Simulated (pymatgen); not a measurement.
# RbFeF₄: X-ray and neutron lines compared

RbFeF₄, tetragonal, space group P4/mbm (No. 127), with a = 5.351 Å and c = 6.427 Å (computed by DFT). The two patterns below are simulations from the same structure, for Co Kα radiation (1.7903 Å) and neutrons of 1.225 Å (without magnetic scattering). The axis d doesn’t depend on the wavelength, so lines of the same planes stand at the same place.

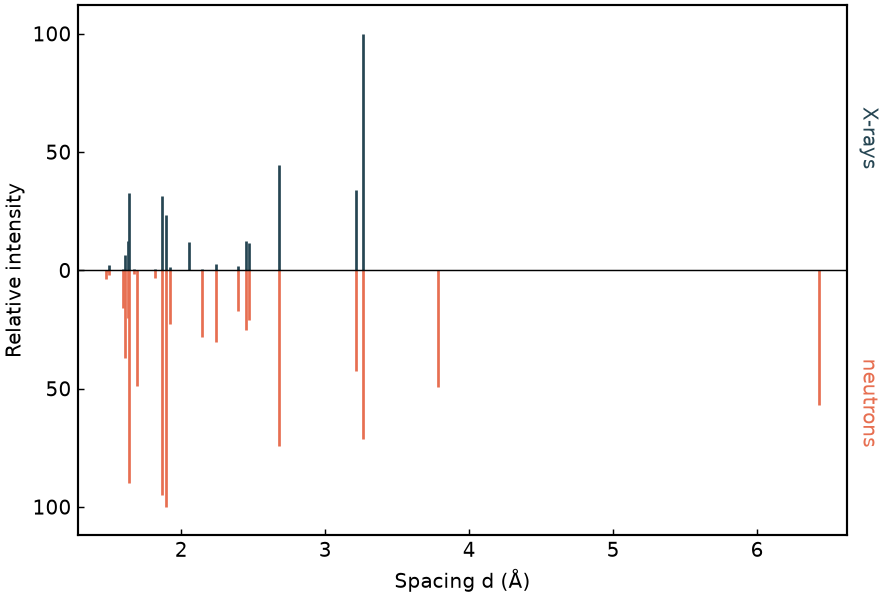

In the range that both cover, (111) (d = 3.261 Å) is the strongest line with X-rays and (220) (d = 1.892 Å) with neutrons. (220) goes from 23 % with X-rays to 100 % with neutrons. (111) goes from 100 % with X-rays to 71 % with neutrons. X-rays scatter from electrons, so Rb with 37 of them outweighs F with 9, and the atoms' scattering falls off towards small d. Neutrons scatter from nuclei, without such a fall-off, and with scattering lengths that have nothing to do with the number of electrons: 7.1 fm for Rb, 9.4 fm for Fe and 5.7 fm for F. Both patterns are scaled to their strongest line in the range shown; lines under about 0.5 % are missing. Whether RbFeF₄ takes this structure at room conditions isn't tested here.

Run times and hardware (pymatgen, RbFeF4), all on 1 thread of Arm Neoverse V2, shared host:

| run | wall time |
| --- | --- |
| X-ray powder pattern | 1.2 s |
| neutron powder pattern | 1.2 s |
